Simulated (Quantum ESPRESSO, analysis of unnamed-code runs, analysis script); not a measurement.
# How much does a low cutoff cost V_O in HfO2 (P2_1/c)? (Quantum ESPRESSO)

Aim: the levels and formation energies of V_O in HfO2 (P2_1/c), first at a low plane-wave cutoff, which gives cheap structures, then at a higher one. The model is a cell of 48 host atoms with 1 O taken out.

Program: Quantum ESPRESSO 7.5. Level of theory: two cutoffs on one cell. Results are calculated unless marked as measured.

### Step 1. The starting structure

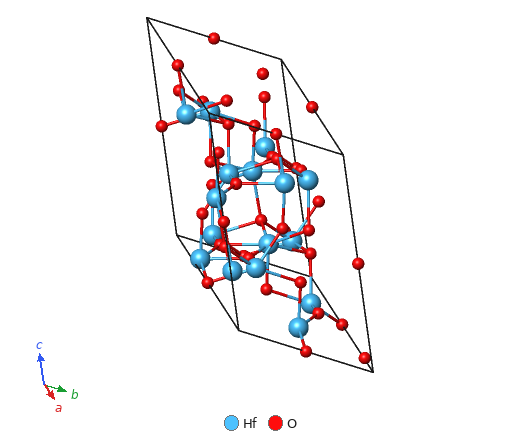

The starting structure, seen from a free direction (hafnium blue, oxygen red). Bonds to atoms that aren't drawn are left out. Some periodic images of atoms are drawn too.

The cell holds 47 atoms: 16 Hf and 31 O. Its edges and angles: a = 9.502 Å, b = 8.496 Å, c = 9.502 Å, α = 110.9°, β = 113.6°, γ = 108.3°. It derives from HfO2 (space group P2_1/c). Nearest the centre at fractional (0.619, 0.464, 0.603): Hf15 at 2.15 Å, Hf10 at 2.16 Å, Hf8 at 2.24 Å, Hf3 at 2.24 Å, O43 at 2.53 Å, O24 at 2.58 Å, O17 at 2.65 Å, O20 at 2.65 Å.

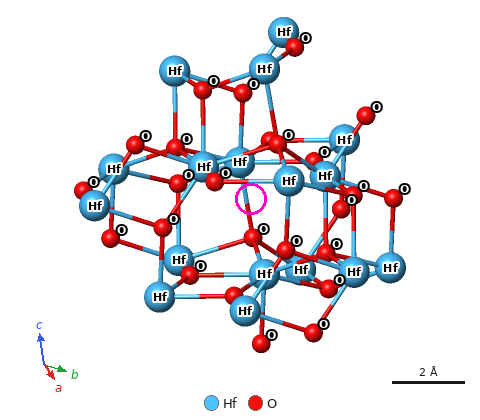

The atoms within 5 Å of the centre. A ring marks the centre wherever it is empty.

Structure file:

```xyz
47
Lattice="-6.0026 5.2014 5.2150 4.2386 -5.2014 5.2124 6.0026 5.2014 -5.2150" Properties=species:S:1:pos:R:3 pbc="T T T"
Hf    6.7942    2.3769   -1.5259
Hf    5.9122   -2.8245    3.6879
Hf    0.7916    2.3769    3.6892
Hf    5.9122    2.3769    3.6879
Hf    3.8879    4.9776   -1.0836
Hf    3.0059   -0.2238    4.1301
Hf   -2.1147    4.9776    4.1314
Hf    3.0059    4.9776    4.1301
Hf   -1.6737    2.8245    1.5246
Hf    3.4469    2.8245    1.5233
Hf   -1.6737    8.0259    1.5246
Hf   -2.5557    2.8245    6.7383
Hf    1.2326    0.2238    1.0823
Hf    6.3532    0.2238    1.0810
Hf    1.2326    5.4252    1.0823
Hf    0.3506    0.2238    6.2960
O     2.3142    3.8599   -0.1088
O     1.4322   -1.3415    5.1049
O    -3.6884    3.8599    5.1062
O     1.4322    3.8599    5.1049
O     3.2474    6.4606   -2.4994
O     2.3654    1.2592    2.7144
O    -2.7552    6.4606    2.7157
O     2.3654    6.4606    2.7144
O     2.8064    1.3415    0.1075
O     7.9269    1.3415    0.1062
O     2.8064    6.5430    0.1075
O     1.9243    1.3415    5.3212
O     1.8732   -1.2592    2.4980
O     6.9938   -1.2592    2.4967
O     0.9912   -1.2592    7.7118
O     0.0544    1.7386    1.7937
O     5.1750    1.7386    1.7924
O     0.0544    6.9400    1.7937
O    -0.8276    1.7386    7.0074
O    -0.4954    4.3393    0.8132
O     4.6252    4.3393    0.8119
O    -0.4954    9.5407    0.8132
O    -1.3774    4.3393    6.0269
O     5.0662    3.4628   -1.7950
O     4.1842   -1.7386    3.4188
O    -0.9364    3.4628    3.4201
O     4.1842    3.4628    3.4188
O     5.6160    0.8621   -0.8145
O     4.7340   -4.3393    4.3992
O    -0.3866    0.8621    4.4005
O     4.7340    0.8621    4.3992
```

Screening for the image-charge correction: ε∞ = (4.94, 4.96, 4.66) along x, y and z, ε0 = principal values (14.54, 17.99, 19.97), from a response run on this crystal (DFPT, PBEsol, ph.x of Quantum ESPRESSO) at that run's own cell.

The relaxed host is scaled by +0.7 % along all axes; the dielectric constants are those of the unstrained host.

The cell's shortest repeat is 8.5 Å.

### Step 2. The charge states at 27 Ry

Each charge needs its own total energy at its own relaxed structure. The first state starts from small random displacements of the atoms near the defect, and the others from the structure of a charge already relaxed. A uniform background keeps charged cells neutral.

Method: Quantum ESPRESSO plane-wave DFT, PBEsol, GBRV 1.5 PBEsol potentials. One state in full; the table below says how the others differ.

Input file pw.in:

```
&CONTROL
  calculation = 'relax'
  prefix = 'pwscf'
  outdir = './tmp'
  pseudo_dir = './pseudo'
  tprnfor = .true.
  disk_io = 'low'
  nstep = 70
  forc_conv_thr = 0.0019
  etot_conv_thr = 0.0001
/
&SYSTEM
  ibrav = 0
  nat = 47
  ntyp = 2
  ecutwfc = 27
  ecutrho = 216
  nbnd = 192
  occupations = 'fixed'
  tot_charge = 2
  nosym = .true.
/
&ELECTRONS
  conv_thr = 5d-08
  electron_maxstep = 100
  mixing_beta = 0.5
/
&IONS
  ion_dynamics = 'bfgs'
/
ATOMIC_SPECIES
Hf   178.4900 hf_pbesol_v1.uspp.F.UPF
O     15.9990 o_pbesol_v1.2.uspp.F.UPF
CELL_PARAMETERS angstrom
  -6.0026073563    5.2014032910    5.2150252821
   4.2385616863   -5.2014032910    5.2124220303
   6.0026073563    5.2014032910   -5.2150252821
ATOMIC_POSITIONS crystal
Hf     0.0823126695    0.4920751789    0.8667303341
Hf     0.0823126695    0.9920751789    0.3667303341
Hf     0.5847450613    0.4949668209    0.3733843726
[... 4 atom lines left out ...]
Hf     0.8724656182    0.7533081643    0.8337592696
[... 1 atom line left out ...]
Hf     0.4118058206    0.5013609855    0.6285023015
[... 4 atom lines left out ...]
Hf     0.6219047274    0.2347415911    0.6569502807
[... 1 atom line left out ...]
O      0.3548284353    0.2134900608    0.5920337307
[... 2 atom lines left out ...]
O      0.8591335879    0.7085825523    0.5893123153
[... 1 atom line left out ...]
O      0.3843650482    0.5433498011    0.4016912056
[... 1 atom line left out ...]
O      0.8879375045    0.5406818980    0.8995385985
[... 7 atom lines left out ...]
O      0.3359788084    0.2006332886    0.1960101038
[... 3 atom lines left out ...]
O      0.4907397755    0.0418489269    0.3839217573
[... 5 atom lines left out ...]
O      0.6584622511    0.2975203358    0.2980944762
O      0.6589370640    0.7979526575    0.7989300934
[... 3 atom lines left out ...]
O      0.5048968935    0.9569642502    0.6178183947
K_POINTS crystal
1
0.25 0.25 0.25 1.0
```

Input file pp_potential.in:

```
&INPUTPP
  prefix = 'pwscf'
  outdir = './tmp'
  filplot = 'potential.dat'
  plot_num = 11
/
&PLOT
  nfile = 1
  filepp(1) = 'potential.dat'
  iflag = 3
  output_format = 6
  fileout = 'potential.cube'
/
```

Launch:

```console
> OMP_NUM_THREADS=1 mpirun -n 8 pw.x -in pw.in > pw.out
> OMP_NUM_THREADS=1 mpirun -n 8 pp.x -in pp_potential.in > pp_potential.out
```

What it wrote:

```text
[shortened: banners, details of potentials and solvers, and blank lines are left out]
     one sub-group per band group will be used
     scalapack distributed-memory algorithm (size of sub-group:  2*  2 procs)
     bravais-lattice index     =            0
     lattice parameter (alat)  =      17.9556  a.u.
     unit-cell volume          =    3748.2279 (a.u.)^3
     number of atoms/cell      =           47
     number of atomic types    =            2
     number of electrons       =       376.00
     number of Kohn-Sham states=          192
     kinetic-energy cutoff     =      27.0000  Ry
     charge density cutoff     =     216.0000  Ry
     scf convergence threshold =      5.0E-08
     mixing beta               =       0.5000
     number of iterations used =            8  plain     mixing
     energy convergence thresh.=      1.0E-04
     force convergence thresh. =      1.9E-03
     Exchange-correlation= SLA  PW   PSX  PSC
                           (   1   4  10   8   0   0   0)
[...]
total energy              =   -3544.39697089 Ry
     estimated scf accuracy    <          6.3E-10 Ry
     iteration #  8     ecut=    27.00 Ry     beta= 0.50
[...]
k = 0.4640 0.4567 0.5341 (  8872 PWs)   bands (ev):
   -50.1048 -49.8845 -49.8818 -49.8778 -49.8744 -49.8641 -49.8491 -49.8405
[...]
highest occupied, lowest unoccupied level (ev):    10.1500   13.8617
!    total energy              =   -3544.39697089 Ry
     estimated scf accuracy    <          5.4E-11 Ry
[...]
convergence has been achieved in   8 iterations
     Forces acting on atoms (cartesian axes, Ry/au):
     atom    1 type  1   force =    -0.00039865    0.00115410    0.00003388
[...]
Total force =     0.006206     Total SCF correction =     0.000018
[...]
bfgs converged in  14 scf cycles and  13 bfgs steps
[...]
End of BFGS Geometry Optimization
     Final energy             =   -3544.3969708890 Ry
[...]
ATOMIC_POSITIONS (crystal)
Hf               0.0793293397        0.4887856841        0.8621986181
[...]
JOB DONE.
```

The job ended after 3.1 min (8 MPI ranks of Intel Xeon 6975P-C (Granite Rapids), shared host; peak memory 2 GiB).

The runs, on 8 MPI ranks of Intel Xeon 6975P-C (Granite Rapids), shared host:

```tsv
charge	moment held (μB)	k-points	occupations	outcome	force calls	largest force component (eV/Å)	time
+2	no spin	one point at (¼, ¼, ¼)	fixed	converged	14	0.037	3.1 min
0	no spin	one point at (¼, ¼, ¼)	fixed	converged	13	0.039	3 min
+1	1	one point at (¼, ¼, ¼)	fixed	converged	9	0.036	3.8 min
```

### Step 3. The charge states at 40 Ry

Each charge needs its own total energy at its own relaxed structure. These runs start from structures relaxed at a lower cutoff in the same cell. A uniform background keeps charged cells neutral.

Method: Quantum ESPRESSO plane-wave DFT, PBEsol, GBRV 1.5 PBEsol potentials. One state in full; the table below says how the others differ.

Input file pw.in:

```
&CONTROL
  calculation = 'relax'
  prefix = 'pwscf'
  outdir = './tmp'
  pseudo_dir = './pseudo'
  tprnfor = .true.
  disk_io = 'low'
  nstep = 70
  forc_conv_thr = 0.00097
  etot_conv_thr = 0.0001
/
&SYSTEM
  ibrav = 0
  nat = 47
  ntyp = 2
  ecutwfc = 40
  ecutrho = 324
  nbnd = 192
  occupations = 'fixed'
  tot_charge = 2
  nosym = .true.
/
&ELECTRONS
  conv_thr = 5d-08
  electron_maxstep = 100
  mixing_beta = 0.5
/
&IONS
  ion_dynamics = 'bfgs'
/
ATOMIC_SPECIES
Hf   178.4900 hf_pbesol_v1.uspp.F.UPF
O     15.9990 o_pbesol_v1.2.uspp.F.UPF
CELL_PARAMETERS angstrom
  -6.0026073563    5.2014032910    5.2150252821
   4.2385616863   -5.2014032910    5.2124220303
   6.0026073563    5.2014032910   -5.2150252821
ATOMIC_POSITIONS crystal
Hf     0.0793293397    0.4887856841    0.8621986181
Hf     0.0849066639    0.9951151551    0.3709072178
Hf     0.5786312625    0.4912421386    0.3480524881
[... 4 atom lines left out ...]
Hf     0.8957135718    0.7815721294    0.8608194423
[... 1 atom line left out ...]
Hf     0.4010486644    0.5146238785    0.6380285012
[... 4 atom lines left out ...]
Hf     0.6220401773    0.2162078892    0.6610911333
[... 1 atom line left out ...]
O      0.3746551310    0.2255666937    0.5952757744
[... 2 atom lines left out ...]
O      0.8510073805    0.7051215859    0.5970583015
[... 1 atom line left out ...]
O      0.3859188478    0.5334822776    0.3991395402
[... 1 atom line left out ...]
O      0.8493512918    0.5207916282    0.8565219936
[... 7 atom lines left out ...]
O      0.3443685032    0.2128592045    0.2077786964
[... 3 atom lines left out ...]
O      0.4944774936    0.0441245924    0.3853445896
[... 5 atom lines left out ...]
O      0.6616196469    0.2950727132    0.3029597507
O      0.6538237760    0.7600475249    0.7777574047
[... 3 atom lines left out ...]
O      0.5098777339    0.9452250424    0.6205767560
K_POINTS crystal
1
0.25 0.25 0.25 1.0
```

pp_potential.in is that of step 2.

What it wrote:

```text
[shortened: banners, details of potentials and solvers, and blank lines are left out]
[banner, memory and clock lines left out]
     one sub-group per band group will be used
     bravais-lattice index     =            0
     lattice parameter (alat)  =      17.9556  a.u.
     unit-cell volume          =    3748.2279 (a.u.)^3
     number of atoms/cell      =           47
     number of atomic types    =            2
     number of electrons       =       376.00
     number of Kohn-Sham states=          192
     kinetic-energy cutoff     =      40.0000  Ry
     charge density cutoff     =     324.0000  Ry
     scf convergence threshold =      5.0E-08
     mixing beta               =       0.5000
     number of iterations used =            8  plain     mixing
     energy convergence thresh.=      1.0E-04
     force convergence thresh. =      9.7E-04
     Exchange-correlation= SLA  PW   PSX  PSC
                           (   1   4  10   8   0   0   0)
     nstep                     =           70
[...]
energy             new  =   -3545.2965769494 Ry
     CASE: energy            _new < energy            _old
     new trust radius        =       0.0075139521 bohr
[...]
ATOMIC_POSITIONS (crystal)
[...]
Self-consistent Calculation
[...]
k = 0.4640 0.4567 0.5341 ( 16018 PWs)   bands (ev):
   -50.0970 -49.8780 -49.8761 -49.8689 -49.8586 -49.8525 -49.8405 -49.8355
[...]
highest occupied, lowest unoccupied level (ev):    10.1472   13.8393
!    total energy              =   -3545.29660591 Ry
[...]
convergence has been achieved in   8 iterations
     Forces acting on atoms (cartesian axes, Ry/au):
     atom    1 type  1   force =     0.00037993   -0.00048437    0.00000456
[...]
Total force =     0.003634     Total SCF correction =     0.000026
[...]
bfgs converged in   7 scf cycles and   6 bfgs steps
[...]
End of BFGS Geometry Optimization
     Final energy             =   -3545.2966059111 Ry
[...]
ATOMIC_POSITIONS (crystal)
Hf               0.0795361724        0.4886563114        0.8623104942
```

It took 2.5 min on 8 MPI ranks; peak memory 3.2 GiB; 19 min of CPU time.

The runs, on 8 MPI ranks of Intel Xeon 6975P-C (Granite Rapids), shared host:

```tsv
charge	moment held (μB)	k-points	occupations	outcome	force calls	largest force component (eV/Å)	time
+2	no spin	one point at (¼, ¼, ¼)	fixed	converged	7	0.021	2.5 min
0	no spin	one point at (¼, ¼, ¼)	fixed	converged	4	0.023	80 s
+1	1	one point at (¼, ¼, ¼)	fixed	converged	4	0.020	2.6 min
```

### Step 4. Corrections

A charged cell interacts with its periodic copies and the background. The energy of a point charge, screened by the host's static dielectric constant, removes the leading part. The potential at far atoms (Gaussian weight of 0.7 Å), less the host's and less the model's, gives a shift, which enters times the charge. Each cutoff has its own host run, band edges and elemental references.

The cutoff of 27 Ry, by state, in eV:

```tsv
charge	moment (μB)	energy over the host, electrons at the valence top	point-charge term	shift at far sites	its spread	correction
+2	0	437.651	0.580	-0.244	0.145	0.091
0	0	442.708	0.000	-0.167	0.015	0.000
+1	1	440.153	0.145	-0.189	0.073	-0.044
```

The cutoff of 40 Ry, by state, in eV:

```tsv
charge	moment (μB)	energy over the host, electrons at the valence top	point-charge term	shift at far sites	its spread	correction
+2	0	438.031	0.580	-0.245	0.143	0.091
0	0	443.071	0.000	-0.165	0.017	0.000
+1	1	440.527	0.145	-0.188	0.072	-0.043
```

### Step 5. Side by side

Gap and levels in eV, each from its own valence top; in brackets without the correction:

```tsv
cutoff	gap	(+2/+1)	(+1/0)
27 Ry	3.988	2.367 (2.502)	2.598 (2.554)
40 Ry	3.983	2.362 (2.496)	2.588 (2.544)
```

Formation energies in eV, Fermi level at the valence top, the exchanged atoms taken from or given to their elements:

```tsv
charge	27 Ry	40 Ry	difference
+2	1.686	1.672	-0.014
+1	4.053	4.034	-0.019
0	6.651	6.621	-0.030
```

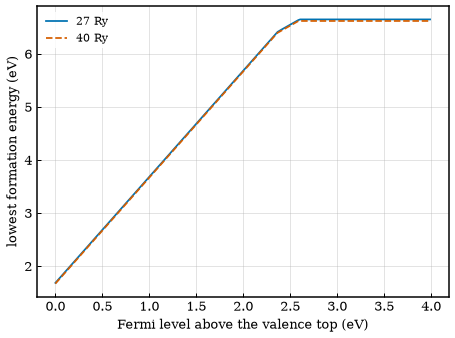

Lowest formation energy against the Fermi level, by cutoff.

### Step 6. Results

```
difference in the gap                    : 0.005 eV
largest difference in a level            : 0.010 eV
largest difference in a formation energy : 0.030 eV
```

The corrected levels differ by at most 0.010 eV, at (+1/0), the gaps by 0.005 eV and the formation energies by 0.030 eV. The cutoff of 27 Ry gives (+2/+1) at 2.37 and (+1/0) at 2.60 eV above the valence top, in a gap of 3.99 eV (charges 0 to +2 were run). The cutoff of 40 Ry gives (+2/+1) at 2.36 and (+1/0) at 2.59 eV above the valence top, in a gap of 3.98 eV (charges 0 to +2 were run). From the first structures the second relaxations gained at most 0.004 eV. The remarks that follow take the numbers of the cutoff of 40 Ry. The cell is strained by 0.70 % along each axis, and the dielectric constants are those of the unstrained crystal. The potential shift scatters over the far sites; times the charge that is up to 0.29 eV, a measure of how far the corrections hold. Under Hf-rich conditions the lowest formation energy of the charges run is negative for Fermi levels from 0.00 to 1.90 eV. The elemental reference is the O2 molecule, taken at 0 K, with no correction of the binding and no zero-point energy. Core time for the states listed: 79 min with the cutoff of 27 Ry, the first from displaced ideal sites and the others chained to it, 51 min with the cutoff of 40 Ry from relaxed ones, on shared hosts. Two cutoffs alone don't show that the higher one is converged. Limits: one k-point off the zone centre stands for the whole zone; periodic copies of the defect are only 8.5 Å apart; the host was not tested for a distortion of lower energy; PBEsol makes the gap too small and tends to spread out bound carriers; spin–orbit coupling, which can matter with heavy atoms, is left out.

[Logs are printed without paths, hosts, clocks, repeated set-up lines and the standing remarks that a program may print on its own settings, such as how far it seeks lower states.]

[Hosts, paths, dates, database ids (printed as entryN), source tags and the programs' standing remarks are cut or masked in the printed files.]

[Where a table of states has a column of steps, it counts the stored structures, which are thinned; the runs took as many ionic steps or more.]

[For some hosts the program warned that the k-mesh of the response run may be too coarse for force constants and the static dielectric constant; such warnings are not shown here.]
